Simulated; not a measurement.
# ZnS: density of states, PBEsol and LDA

ZnS (space group P6₃mc, No. 186), with a = 3.823 Å and c = 12.520 Å. The same cell was run with PBEsol and LDA. Each set counts from its own valence-band top. Curves are smoothed (Gaussian, σ = 0.1 eV).

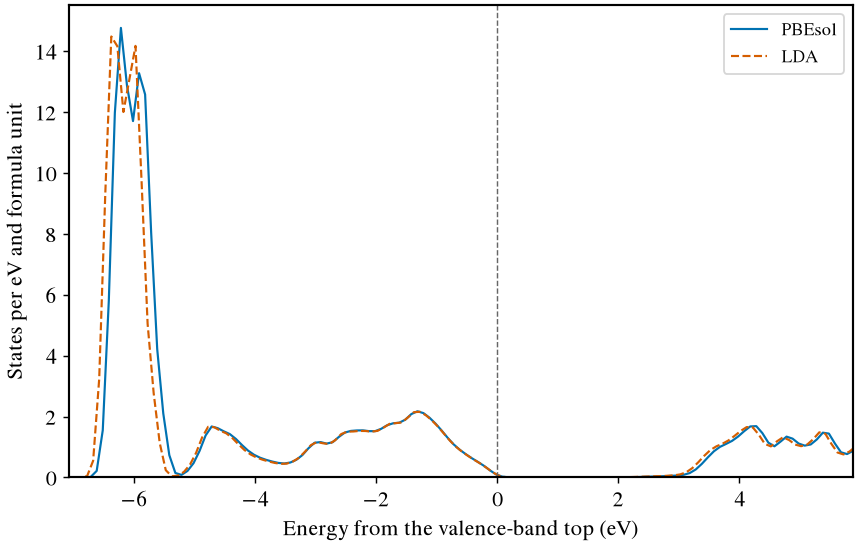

Means are taken over the group of filled bands that holds most of a shell.

| level | gap (eV) | mean energy of filled Zn 3d (eV) | mean energy of filled S 3s (eV) | mean energy of filled S 3p (eV) |
| --- | --- | --- | --- | --- |
| PBEsol | 1.99 | −5.81 | −12.19 | −2.72 |
| LDA | 1.87 | −5.94 | −12.16 | −2.72 |

The gap is 0.12 eV wider with PBEsol. Counted from the valence-band top, the filled Zn 3d states lie at −5.81 eV on average with PBEsol and at −5.94 eV with LDA.

ZnS normally takes another structure (F4̄3m).

Unless a measurement is named, the values are calculated.

What the underlying runs cost (SCF, bands and DOS, ZnS, 8 atoms, k-mesh 6×6×2, cutoff 420 eV, dense mesh 12×12×4), all on 4 threads of Intel Xeon Platinum 8488C (Sapphire Rapids), shared host:

| level | wall time |
| --- | --- |
| PBEsol | 31 s |
| LDA | 25 s |
